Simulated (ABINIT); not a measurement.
# Which phonons couple to the electrons of Ba

Barium (Ba), cubic, space group Im3̄m (No. 229); a = 5.028 Å. Computed with PBE in ABINIT: phonons by linear response on 4 × 4 × 4 wavevectors, at the computed lattice constants.

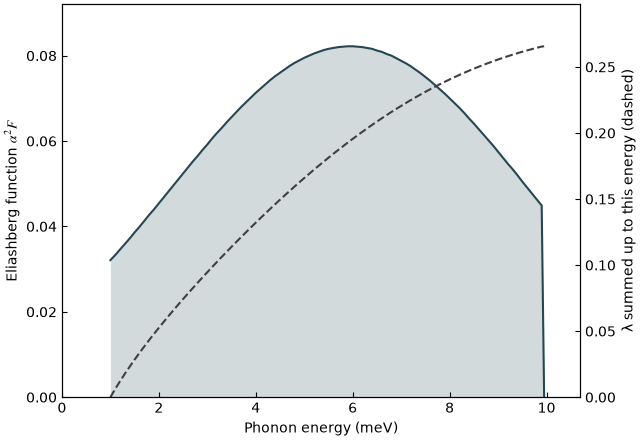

α²F counts the phonons at each energy, weighted by how strongly they scatter electrons at the Fermi level; λ is twice the integral of α²F(ω)/ω. The dashed line ends at λ = 0.27. Phonons under 4.0 meV supply half of it. The logarithmic mean of the phonon energies, weighted by the coupling, is 3.6 meV.

Measured cost of this study's runs, whether or not they are used above (ABINIT, PBE, Ba, 1 atom, cutoff 21.5 Ha), all on 4 MPI ranks of Arm Neoverse V2, shared host:

| run | k-mesh | q-mesh | wall time |
| --- | --- | --- | --- |
| single point | 8×8×8 | – | 6 s |
| phonons by linear response | 8×8×8 | 4×4×4 | 9.2 min |
| electron-phonon coupling | 16×16×16 | 4×4×4 | 31 s |

Each time is that of one step. Some steps read the files of earlier runs, which need not all be listed here.
